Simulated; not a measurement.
# CHP₂ (sextet): correlated methods under varied settings

What do other methods and options give for CHP₂ (sextet) at this geometry, and how long do they take?

Method: the settings change from run to run; program: unnamed code, Gaussian basis.

24 further runs of the same task are left out: 2 for a known fault of the program, 12 that didn't finish, 10 set aside as unsound or not needed.

## 1. What is computed

The geometry is a PBE0/def2-TZVP stationary point (not a proven minimum) of the parent state, kept for this charge and spin.

4 atoms, charge 0, spin multiplicity 6.

Atoms are counted from 1 here; the program's logs count them from 0.

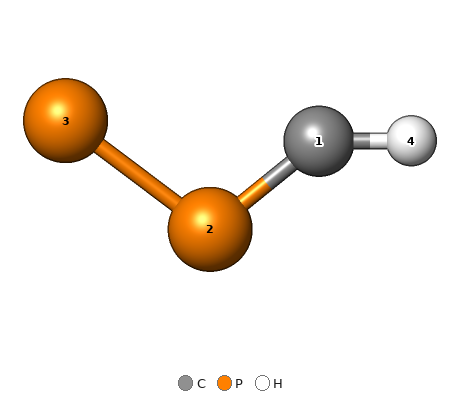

The geometry (carbon grey, phosphorus orange, hydrogen white); atoms are numbered from 1 in the order of the file.

Geometry (Å):

```xyz
4

C     0.0000   -0.7624    1.5963
P     0.0000    0.5651    0.6280
P     0.0000   -0.2355   -1.3330
H     0.0000   -1.0453    2.6397
```

## 2. CCSD on ROHF/def2-SVP

in.yaml

```yaml
crystal:
  periodic: [false, false, false]
  atoms:
    - {symbol: C, position_ang: [0.000000, -0.762388, 1.596329]}
    - {symbol: P, position_ang: [0.000000, 0.565097, 0.628045]}
    - {symbol: P, position_ang: [0.000000, -0.235451, -1.332953]}
    - {symbol: H, position_ang: [0.000000, -1.045256, 2.639669]}
basis:
  gaussian: {orbitals: def2-SVP, point_charges: [{charge: 0.50, position_ang: [3.306, 0.952, 0.705]}]}
magnetization: {spin_polarized: false, initial_magnetization: 5}
hamiltonian: {pseudopotentials: {relativity: scalar}}
correlation: {method: ccsd, electrons: outside_noble_gas, diis_vectors: 1}
scf: {lower_state_search: full}
output: {forces: true}
```

The run is started by

```bash
$ dft run in.yaml --threads 1 --pin off --events-out ev --progress --plain --max-ram 2393MiB
```

Log, shortened:

```text
Functional definition: HF
  name "HF"
  cite "Fock, Z. Phys. 61, 126 (1930) doi:10.1007/BF01340294"
  parent pbe
[...]
517 factors; integrals over basis functions are off by at most 1.1e-3 eV
[...]
mean field -19618.16320707 eV, -720.9542001911 hartree, gradient 6.9e-6 eV, S^2 8.750000; 14 other end points of the search recorded, 0 dependent functions left out
[...]
determinant -19618.16320707 eV, -720.9542001911 hartree, with singles and doubles -19626.48010773 eV, -721.2598406529 hartree
determinant -19617.20047821 eV, -720.9188205580 hartree, with singles and doubles -19625.77430813 eV, -721.2339029961 hartree
determinant -19614.81172899 eV, -720.8310356433 hartree, with singles and doubles -19623.06339464 eV, -721.1342787628 hartree
11 core orbitals not correlated: weight in the atoms' cores, before any rotation towards them, 1.000 or more for the frozen orbitals, at most 0.000 for the correlated occupied ones
reference -19618.16320707 eV, -720.9542001911 hartree; 10, 5 occupied and 34, 39 virtual orbitals, 517 factors
second order -6.82516419 eV of doubles, -0.26064562 eV of singles
cycle   1  -8.31693431 eV  change   -3.4e-5 eV  update   2.0e-3
[...]
cycle  57  -8.31826727 eV  change   -2.1e-9 eV  update   3.3e-7
[...]
Total energy: -19626.48147434 eV, -721.2598908750 hartree
Relativity: scalar
Atom 0 at     0.000000    -0.762388     1.596329 Å, force    -0.015550    -4.833384     3.207291 eV/Å
Atom 1 at     0.000000     0.565097     0.628045 Å, force     0.198760     5.925852    -1.015472 eV/Å
Atom 2 at     0.000000    -0.235451    -1.332953 Å, force    -0.076691    -1.060833    -2.514321 eV/Å
Atom 3 at     0.000000    -1.045256     2.639669 Å, force    -0.047532    -0.072699     0.311861 eV/Å
Dipole moment:    -0.159273    -0.092683     0.108949 e Å
```

Run time: 16 s. Hardware: 1 thread of Arm Neoverse V1, shared host.

From the report: correlation -8.3183 eV; T1 0.032; largest double amplitude 0.04.

## 3. CCSDTQ on ROHF/STO-3G

in.yaml

```yaml
crystal:
  periodic: [false, false, false]
  atoms:
    - {symbol: C, position_ang: [0.000000, -0.762388, 1.596329]}
    - {symbol: P, position_ang: [0.000000, 0.565097, 0.628045]}
    - {symbol: P, position_ang: [0.000000, -0.235451, -1.332953]}
    - {symbol: H, position_ang: [0.000000, -1.045256, 2.639669]}
basis:
  gaussian: {orbitals: STO-3G}
magnetization: {spin_polarized: false, initial_magnetization: 5}
correlation: {method: ccsdtq, electrons: outside_noble_gas}
```

The command is unchanged.

Log, shortened:

```text
Functional definition: HF
  name "HF"
  cite "Fock, Z. Phys. 61, 126 (1930) doi:10.1007/BF01340294"
  parent pbe
[...]
417 factors; integrals over basis functions are off by at most 2.7e-8 eV
[...]
mean field -19363.51134195 eV, -711.5959167574 hartree, gradient 7.4e-6 eV, S^2 8.750000; 3 other end points of the search recorded, 0 dependent functions left out
[...]
determinant -19363.51134195 eV, -711.5959167574 hartree, with singles and doubles -19365.57939079 eV, -711.6719161502 hartree
determinant -19361.99333818 eV, -711.5401311475 hartree, with singles and doubles -19364.28915834 eV, -711.6245009824 hartree
11 core orbitals not correlated: weight in the atoms' cores, before any rotation towards them, 1.000 or more for the frozen orbitals, at most 0.000 for the correlated occupied ones
reference -19363.51134195 eV, -711.5959167574 hartree; 10, 5 occupied and 3, 8 virtual orbitals, 417 factors
second order -1.23043531 eV of doubles, -0.12170109 eV of singles
cycle   1  -1.76380609 eV  change   -4.1e-1 eV  update   6.3e-2
[...]
cycle  17  -2.09633469 eV  change    6.2e-7 eV  update   8.0e-7
Total energy: -19365.60767665 eV, -711.6729556364 hartree
```

It took 26 s on 1 thread of Arm Neoverse V1, shared host.

From the report: correlation -2.0963 eV; T1 0.023; largest double amplitude 0.06.

## 4. BCCD(T) on ROHF/cc-pVDZ

in.yaml, as its differences from that of step 3:

```diff
@@ -8,4 +8,5 @@
 basis:
-  gaussian: {orbitals: STO-3G}
+  gaussian: {orbitals: cc-pVDZ}
 magnetization: {spin_polarized: false, initial_magnetization: 5}
-correlation: {method: ccsdtq, electrons: outside_noble_gas}
+correlation: {method: bccd_t, electrons: valence}
+scf: {lower_state_search: off}
```

The command is unchanged.

Log, shortened:

```text
Functional definition: HF
  name "HF"
  cite "Fock, Z. Phys. 61, 126 (1930) doi:10.1007/BF01340294"
  parent pbe
[...]
561 factors; integrals over basis functions are off by at most 9.6e-4 eV
[...]
mean field -19584.70776894 eV, -719.7247355167 hartree, gradient 1.5e-6 eV, S^2 8.750000; 0 other end points of the search recorded, 0 dependent functions left out
11 core orbitals not correlated: weight in the atoms' cores, before any rotation towards them, 1.000 or more for the frozen orbitals, at most 0.000 for the correlated occupied ones
reference -19584.70776894 eV, -719.7247355167 hartree; 10, 5 occupied and 34, 39 virtual orbitals, 561 factors
second order -6.94595754 eV of doubles, -0.26755829 eV of singles
cycle   1  -8.13512679 eV  change   -9.2e-1 eV  update   8.3e-2
[...]
cycle  12  -8.45889560 eV  change   -4.6e-6 eV  update   9.3e-6
perturbative correction -0.26285244 eV, -0.0096596489 hartree
Total energy: -19593.42951697 eV, -720.0452538452 hartree
Checks for a lower state left out: stability, starts, cluster_reference, orbital_swaps, neighbouring_geometries, increment
```

Wall time 2 s (1 thread of Arm Neoverse V1, shared host).

From the report: correlation -8.7217 eV; largest double amplitude 0.04.

## 5. The runs in one table

Where basis and cores are those of an earlier UCCSDT(Q)/cc-pVDZ run (-19593.4904 eV), and the state is the same kind, the miss against it is given.

```
                                                        level         correlated  functions  energy (eV)  from UCCSDT(Q) (meV)  time
CCSD on ROHF/def2-SVP (beside a point charge, relativity set)  outside noble gas         55  -19626.4815                        16 s
                                        CCSDTQ on ROHF/STO-3G  outside noble gas         24  -19365.6077                        26 s
                                      BCCD(T) on ROHF/cc-pVDZ            valence         55  -19593.4295                  60.9   2 s
```

## 6. Summary of results

| quantity | value |
| --- | --- |
| runs | 3 |
| quickest | BCCD(T) on ROHF/cc-pVDZ, 2 s |
| slowest | CCSDTQ on ROHF/STO-3G, 26 s |

**Reading.** Total energies in different bases, with other cores or another treatment of relativity can't be set against each other. CCSDTQ on ROHF/STO-3G took 13 times as long as BCCD(T) on ROHF/cc-pVDZ; the jobs differ in more than the method.
